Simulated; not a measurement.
# Optical response of MgTe

MgTe (space group P6₃mc, No. 186); a = 4.520 Å and c = 7.330 Å. The run used PBE, from independent transitions between the bands, on a mesh of 9 × 9 × 5 k-points, with Gaussian lines of 0.25 eV full width.

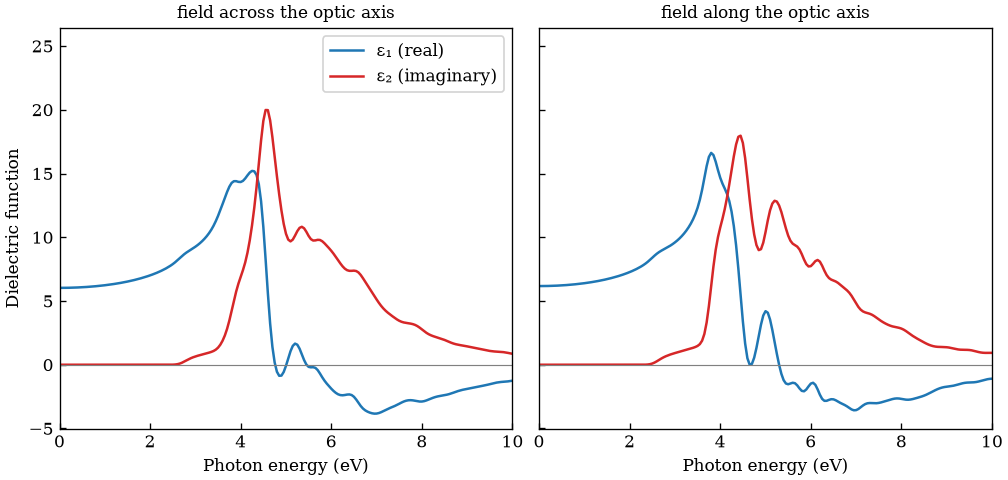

The curve of ε₁ starts from ε∞ = 6.03 with the field across the optic axis, which gives a refractive index of 2.46 for light well below the gap. ε₂ is largest at 4.5 eV, where it reaches 20.0. ε₁ first turns negative at 4.8 eV. With the field along the optic axis, ε₁ starts from 6.17 (an index of 2.48). ε₂ is largest at 4.5 eV, where it reaches 18.0, with a further clear peak at 5.2 eV. ε₁ turns negative at 5.3 eV. The smallest vertical gap on the mesh is 2.56 eV.

Weak waves in the curves can still stem from the k-mesh. Excitons are missing, so measured absorption is stronger near its onset. Local fields are left out too. Two errors of the gap work against each other: PBE as a rule makes it too small, and leaving out spin–orbit coupling, which is sizeable for Te, as a rule makes it too large.

Values given without a source come from calculations.

The run (SCF and optical response, PBE, MgTe, 4 atoms, k-mesh 6×6×3, cutoff 420 eV, dense mesh 9×9×5) took 62 s on 4 threads of Arm Neoverse V2, shared host.
